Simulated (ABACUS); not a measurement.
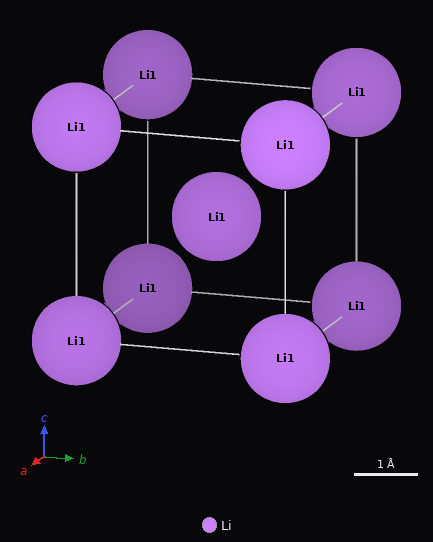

The input geometry (spheres-only view of the cell 2 times as large as that of the calculation, set on its symmetry axes, seen slightly off an axis; atoms are numbered from 1 in the order of the input).

Li: band-structure run

- system: Li (Im-3m, 1 atom in the cell)
- method: Kohn-Sham DFT of a periodic cell, BP86, SSSP 1.3 efficiency PBE, no spin polarisation (ABACUS 3.10.1)

The structure derives from an entry of the Crystallography Open Database. It belongs to a series of runs on one base structure; here: bands on the converged density.

## What the program printed
```
ABACUS v3.10.1

               Atomic-orbital Based Ab-initio Computation at UStc

 ------------------------------------------------------------------------------------

 READING GENERAL INFORMATION
                           global_out_dir = OUT.Li/
                           global_in_card = INPUT
                               pseudo_dir = ./
                              orbital_dir =
                                    DSIZE = 4
                                    GSIZE = 1

 READING UNITCELL INFORMATION
                                    ntype = 1
                  lattice constant (Bohr) = 1.88973
              lattice constant (Angstrom) = 1

 READING ATOM TYPE 1
                               atom label = Li
                      L=0, number of zeta = 1
                      L=1, number of zeta = 1
                      L=2, number of zeta = 1
             number of atom for this type = 1

                        TOTAL ATOM NUMBER = 1
CARTESIAN COORDINATES ( UNIT =       1.889726124600 Bohr ).
    atom                   x                   y                   z     mag                  vx                  vy                  vz
tauc_Li1            0.0000000000        0.0000000000        0.0000000000  0.0000        0.0000000000        0.0000000000        0.0000000000

                          Volume (Bohr^3) = 145.824
                             Volume (A^3) = 21.6088

 Lattice vectors: (Cartesian coordinate: in unit of a_0)
             -1.75465            +1.75465            +1.75465
             +1.75465            -1.75465            +1.75465
             +1.75465            +1.75465            -1.75465
 Reciprocal vectors: (Cartesian coordinate: in unit of 2 pi/a_0)
                   +0           +0.284957           +0.284957
            +0.284957                  +0           +0.284957
            +0.284957           +0.284957                  +0
 The esolver type has been set to : ksdft_pw

                PAO radial cut off (Bohr) = 10

 Read in pseudopotential file is li_pbe_v1.4.uspp.F.UPF
                     pseudopotential type = US
          exchange-correlation functional = PBE
                 nonlocal core correction = 0
                        valence electrons = 3
                                     lmax = 1
                           number of zeta = 3
                     number of projectors = 5
                           L of projector = 0
                           L of projector = 0
                           L of projector = 0
                           L of projector = 1
                           L of projector = 1
 XC functional updated to : GGA_X_B88+GGA_C_P86
          exchange-correlation functional = GGA_X_B88+GGA_C_P86
     initial pseudo atomic orbital number = 5

 SETUP THE ELECTRONS NUMBER
            electron number of element Li = 3
      total electron number of element Li = 3
            AUTOSET number of electrons:  = 3
                           occupied bands = 2
                                   NBANDS = 12
                                   NLOCAL = 9

%%%%%%%%%%%%%%%%%%%%%%%%%%%%%%%%%%%%%%%%%%%%%%%%%%%%%%%%%%%%%%%%%%%%%%%%%%%%%%%%%%%%%%%%%%%%%%%%%%%%%%%%%%
 Warning: the number of valence electrons in pseudopotential > 1 for Li: [He] 2s1
 Pseudopotentials with additional electrons can yield (more) accurate outcomes, but may be less efficient.
 If you're confident that your chosen pseudopotential is appropriate, you can safely ignore this warning.
%%%%%%%%%%%%%%%%%%%%%%%%%%%%%%%%%%%%%%%%%%%%%%%%%%%%%%%%%%%%%%%%%%%%%%%%%%%%%%%%%%%%%%%%%%%%%%%%%%%%%%%%%%

 SETUP THE PLANE WAVE BASIS
 energy cutoff for charge/potential (unit:Ry) = 220
            fft grid for charge/potential = [ 27, 27, 27 ]
                        fft grid division = [ 1, 1, 1 ]
        big fft grid for charge/potential = [ 40, 40, 40 ]
                                     nbxx = 64000
                                     nrxx = 19683

 SETUP PLANE WAVES FOR CHARGE/POTENTIAL
                    number of plane waves = 8007
                         number of sticks = 541

 PARALLEL PW FOR CHARGE/POTENTIAL
     PROC   COLUMNS(POT)             PW
        1            541           8007
 --------------- sum -------------------
        1            541           8007
                            number of |g| = 114
                                  max |g| = 19.8129
                                  min |g| = 0

 energy cutoff for dense charge/potential (unit:Ry) = 440
      fft grid for dense charge/potential = [ 40, 40, 40 ]
                                     nrxx = 64000

 SETUP PLANE WAVES FOR dense CHARGE/POTENTIAL
                    number of plane waves = 22831
                         number of sticks = 1097

 PARALLEL PW FOR dense CHARGE/POTENTIAL
     PROC   COLUMNS(POT)             PW
        1           1097          22831
 --------------- sum -------------------
        1           1097          22831
                            number of |g| = 227
                                  max |g| = 39.7883
                                  min |g| = 0

----------- Double Check Mixing Parameters Begin ------------
mixing_type: broyden
mixing_beta: 0.7
mixing_gg0: 1
mixing_gg0_min: 0.1
mixing_ndim: 8
----------- Double Check Mixing Parameters End ------------

 SETUP K-POINTS
                                    nspin = 1
                                   nkstot = 62
K-POINTS DIRECT COORDINATES
 KPOINTS    DIRECT_X    DIRECT_Y    DIRECT_Z  WEIGHT
       1  0.00000000  0.00000000  0.00000000  1.0000
       2  0.05000000 -0.05000000  0.05000000  1.0000
       3  0.10000000 -0.10000000  0.10000000  1.0000
       4  0.15000000 -0.15000000  0.15000000  1.0000
       5  0.20000000 -0.20000000  0.20000000  1.0000
       6  0.25000000 -0.25000000  0.25000000  1.0000
       7  0.30000000 -0.30000000  0.30000000  1.0000
       8  0.35000000 -0.35000000  0.35000000  1.0000
       9  0.40000000 -0.40000000  0.40000000  1.0000
      10  0.45000000 -0.45000000  0.45000000  1.0000
      11  0.50000000 -0.50000000  0.50000000  1.0000
      12  0.45000000 -0.45000000  0.50000000  1.0000
      13  0.40000000 -0.40000000  0.50000000  1.0000
      14  0.35000000 -0.35000000  0.50000000  1.0000
      15  0.30000000 -0.30000000  0.50000000  1.0000
      16  0.25000000 -0.25000000  0.50000000  1.0000
      17  0.20000000 -0.20000000  0.50000000  1.0000
      18  0.15000000 -0.15000000  0.50000000  1.0000
      19  0.10000000 -0.10000000  0.50000000  1.0000
      20  0.05000000 -0.05000000  0.50000000  1.0000
      21  0.00000000  0.00000000  0.50000000  1.0000
      22  0.00000000  0.00000000  0.45000000  1.0000
      23  0.00000000  0.00000000  0.40000000  1.0000
      24  0.00000000  0.00000000  0.35000000  1.0000
      25  0.00000000  0.00000000  0.30000000  1.0000
      26  0.00000000  0.00000000  0.25000000  1.0000
      27  0.00000000  0.00000000  0.20000000  1.0000
      28  0.00000000  0.00000000  0.15000000  1.0000
      29  0.00000000  0.00000000  0.10000000  1.0000
      30  0.00000000  0.00000000  0.05000000  1.0000
[... 32 further k points ...]

           k-point number in this process = 16
       minimum distributed K point number = 15

[... K-POINTS CARTESIAN COORDINATES: 16 rows ...]

[... K-POINTS DIRECT COORDINATES: 16 rows ...]

 SETUP PLANE WAVES FOR WAVE FUNCTIONS
     energy cutoff for wavefunc (unit:Ry) = 55
              fft grid for wave functions = [ 27, 27, 27 ]
                    number of plane waves = 1433
                         number of sticks = 173

 PARALLEL PW FOR WAVE FUNCTIONS
     PROC   COLUMNS(POT)             PW
        1            173           1433
 --------------- sum -------------------
        1            173           1433

 SETUP NONLOCAL PSEUDOPOTENTIALS IN PLANE WAVE BASIS
 Li non-local projectors:
 projector 1 L=0
 projector 2 L=0
 projector 3 L=0
 projector 4 L=1
 projector 5 L=1
      TOTAL NUMBER OF NONLOCAL PROJECTORS = 9

 Init Non-Local PseudoPotential table :
 Init Non-Local-Pseudopotential done.

                                     npwx = 1048

 Make real space PAO into reciprocal space.
       max mesh points in Pseudopotential = 625
     dq(describe PAO in reciprocal space) = 0.01
                                    max q = 894

 number of pseudo atomic orbitals for Li is 3
WARNING: norm of atomic wavefunction # 2 of atomic type Li is 0.999325, renormalized
WARNING: norm of atomic wavefunction # 3 of atomic type Li is 0.995522, renormalized

 -------------------------------------------
 NONSELF-CONSISTENT
 -------------------------------------------
                                 init_chg = file
 try to read charge from file
 Read in the charge density: OUT.Li//Li-CHARGE-DENSITY.restart

 PW ALGORITHM --------------- ION=   1  ELEC=   1--------------------------------
 k(1/62) Iter steps (avg)=10 threshold=1e-07
 k(2/62) Iter steps (avg)=13 threshold=1e-07
 k(3/62) Iter steps (avg)=14 threshold=1e-07
 k(4/62) Iter steps (avg)=15 threshold=1e-07
 k(5/62) Iter steps (avg)=14 threshold=1e-07
 k(6/62) Iter steps (avg)=19 threshold=1e-07
 k(7/62) Iter steps (avg)=15 threshold=1e-07
 k(8/62) Iter steps (avg)=17 threshold=1e-07
 k(9/62) Iter steps (avg)=15 threshold=1e-07
 k(10/62) Iter steps (avg)=14 threshold=1e-07
 k(11/62) Iter steps (avg)=15 threshold=1e-07
 k(12/62) Iter steps (avg)=16 threshold=1e-07
 k(13/62) Iter steps (avg)=14 threshold=1e-07
 k(14/62) Iter steps (avg)=15 threshold=1e-07
 k(15/62) Iter steps (avg)=16 threshold=1e-07
 k(16/62) Iter steps (avg)=17 threshold=1e-07
[... levels at 16 k points of this process ...]

 Density error is 0.00000000000
                          Error Threshold = 1.00000000000e-07
----------------------------------------------------------
     Energy           Rydberg                 eV
----------------------------------------------------------
 E_KohnSham     -14.5154229600       -197.4924611367
 E_KS(sigma->0) -14.5153541931       -197.4915255146
 E_Harris       -14.5154229600       -197.4924611367
 E_band         -6.8167265619        -92.7463229502
 E_one_elec     -9.8956181314        -134.6367918193
 E_Hartree      3.7177873291         50.5830916281
 E_xc           -3.3985224551        -46.2392701702
 E_Ewald        -4.9389321688        -67.1976195312
 E_entropy(-TS) -0.0001375339        -0.0018712442
 E_descf        0.0000000000         0.0000000000
 E_exx          0.0000000000         0.0000000000
 E_Fermi        0.1048015364         1.4258980544
----------------------------------------------------------

 charge density convergence is achieved
 final etot is -197.49246114 eV
 EFERMI = 1.4258980544 eV

 STATE ENERGY(eV) AND OCCUPATIONS    NSPIN == 1
 1/16 kpoint (Cartesian) = 0.0000 0.0000 0.0000 (959 pws)
       1       -45.9647      0.0322581
       2       -2.72876      0.0322581
       3        14.8719        0.00000
       4        14.8719        0.00000
       5        14.8719        0.00000
       6        19.3840        0.00000
       7        19.3840        0.00000
       8        19.3840        0.00000
       9        20.2997        0.00000
      10        20.2997        0.00000
      11        20.5942        0.00000
      12        20.5942        0.00000

 2/16 kpoint (Cartesian) = 0.0000 0.028496 0.0000 (983 pws)
       1       -45.9640      0.0322581
       2       -2.63561      0.0322581
       3        14.3638        0.00000
       4        14.3638        0.00000
       5        14.6413        0.00000
       6        18.1244        0.00000
       7        18.7573        0.00000
       8        18.7573        0.00000
       9        19.5059        0.00000
      10        20.7666        0.00000
      11        22.0887        0.00000
      12        22.0887        0.00000

 3/16 kpoint (Cartesian) = 0.0000 0.056991 0.0000 (1000 pws)
       1       -45.9620      0.0322581
       2       -2.35535      0.0322581
       3        13.1168        0.00000
       4        13.1168        0.00000
       5        14.1364        0.00000
       6        16.0522        0.00000
       7        18.6119        0.00000
       8        18.6119        0.00000
       9        19.8715        0.00000
      10        21.9581        0.00000
      11        24.5596        0.00000
      12        24.5596        0.00000

 4/16 kpoint (Cartesian) = 0.0000 0.085487 0.0000 (996 pws)
       1       -45.9589      0.0322581
       2       -1.88562      0.0322581
       3        11.6518        0.00000
       4        11.6518        0.00000
       5        13.6150        0.00000
       6        14.2224        0.00000
       7        19.0087        0.00000
       8        19.0087        0.00000
       9        20.4810        0.00000
      10        23.5135        0.00000
      11        27.0659        0.00000
      12        27.4214        0.00000

 5/16 kpoint (Cartesian) = 0.0000 0.11398 0.0000 (1008 pws)
       1       -45.9552      0.0322581
       2       -1.22284      0.0322581
       3        10.2508    7.18598e-79
       4        10.2508    7.18598e-79
       5        12.6362        0.00000
       6        13.1971        0.00000
       7        19.7565        0.00000
       8        19.7565        0.00000
       9        21.3340        0.00000
      10        23.7554        0.00000
      11        25.7136        0.00000
      12        30.5761        0.00000

 6/16 kpoint (Cartesian) = 0.0000 0.14248 0.0000 (1020 pws)
       1       -45.9512      0.0322581
       2      -0.362822      0.0322581
       3        9.01482    3.90892e-68
       4        9.01482    3.90892e-68
       5        11.2939    6.25867e-88
       6        12.9064        0.00000
       7        20.7843        0.00000
       8        20.7843        0.00000
       9        20.9001        0.00000
      10        22.4306        0.00000
      11        27.1643        0.00000
      12        33.8748        0.00000

[... levels at 10 further k points ...]

 --------------------------------------------
 !FINAL_ETOT_IS -197.4924611366961 eV
 --------------------------------------------

 Output bands in file: OUT.Li/BANDS_1.dat
```

## Standard output
```
ABACUS v3.10.1

               Atomic-orbital Based Ab-initio Computation at UStc

 dft_functional readin is: GGA_X_B88+GGA_C_P86
 dft_functional in pseudopot file is: PBE
 Please make sure this is what you need

%%%%%%%%%%%%%%%%%%%%%%%%%%%%%%%%%%%%%%%%%%%%%%%%%%%%%%%%%%%%%%%%%%%%%%%%%%%%%%%%%%%%%%%%%%%%%%%%%%%%%%%%%
 Warning: the number of valence electrons in pseudopotential > 1 for Li: [He] 2s1
 Pseudopotentials with additional electrons can yield (more) accurate outcomes, but may be less efficient.
 If you're confident that your chosen pseudopotential is appropriate, you can safely ignore this warning.
%%%%%%%%%%%%%%%%%%%%%%%%%%%%%%%%%%%%%%%%%%%%%%%%%%%%%%%%%%%%%%%%%%%%%%%%%%%%%%%%%%%%%%%%%%%%%%%%%%%%%%%%%

 UNIFORM GRID DIM        : 27 * 27 * 27
 UNIFORM GRID DIM(BIG)   : 40 * 40 * 40
 UNIFORM GRID DIM(DENSE) : 40 * 40 * 40
func,idGGA_X_B88 106
func,idGGA_C_P86 132
 ---------------------------------------------------------
 ---------------------------------------------------------
 SPIN    KPOINTS         PROCESSORS  THREADS
 1       62              4           4
 ---------------------------------------------------------
 Use plane wave basis
 ---------------------------------------------------------
 ELEMENT NATOM       XC
 Li      1
 ---------------------------------------------------------
 Initial plane wave basis and FFT box
 ---------------------------------------------------------
 -------------------------------------------
 NONSELF-CONSISTENT :
 -------------------------------------------
 START CHARGE      : file
 ITER       ETOT/eV          EDIFF/eV         DRHO     TIME/s
 DA1     -1.97492461e+02   0.00000000e+00   0.0000e+00   0.69
```

This output came from the following input.

## Input file
```
INPUT_PARAMETERS
suffix              Li
calculation         nscf
basis_type          pw
pseudo_dir          ./
symmetry            -1
dft_functional      GGA_X_B88+GGA_C_P86
ecutwfc             55.0
pseudo_rcut         10
nspin               1
nbands              12
ks_solver           dav
smearing_method     fd
smearing_sigma      0.00367493
scf_thr             1e-08
scf_nmax            100
mixing_type         broyden
mixing_beta         0.7
ecutrho             440.0
init_chg            file
pw_diag_thr         1e-07
out_band            1
kpar                4
```

## File STRU
```
ATOMIC_SPECIES
Li 6.9400 li_pbe_v1.4.uspp.F.UPF

LATTICE_CONSTANT
1.8897261246

LATTICE_VECTORS
-1.7546500000 1.7546500000 1.7546500000
1.7546500000 -1.7546500000 1.7546500000
1.7546500000 1.7546500000 -1.7546500000

ATOMIC_POSITIONS
Cartesian

Li
0.0
1
0.0000000000 0.0000000000 0.0000000000 1 1 1
```

## File KPT
```
K_POINTS
8
Line
0.00000000 0.00000000 0.00000000 10 // G
0.50000000 -0.50000000 0.50000000 10 // H
0.00000000 0.00000000 0.50000000 10 // N
0.00000000 0.00000000 0.00000000 10 // G
0.25000000 0.25000000 0.25000000 10 // P
0.50000000 -0.50000000 0.50000000 1 // H
0.25000000 0.25000000 0.25000000 10 // P
0.00000000 0.00000000 0.50000000 1 // N
```

Launch command:
```bash
OMP_NUM_THREADS=1 mpirun -np 4 abacus > log
```

## Summary

```tsv
quantity	value
outcome	converged
space group (tolerance 0.01 Å)	Im-3m (229)
electrons treated	3
Fermi energy of the self-consistent step	0.754 eV
hardware	4 threads of Intel Xeon (Granite Rapids), 16 GiB of memory available, shared host
wall time	1.3 s (CPU time 4.7 s)
peak memory	0.36 GiB
```
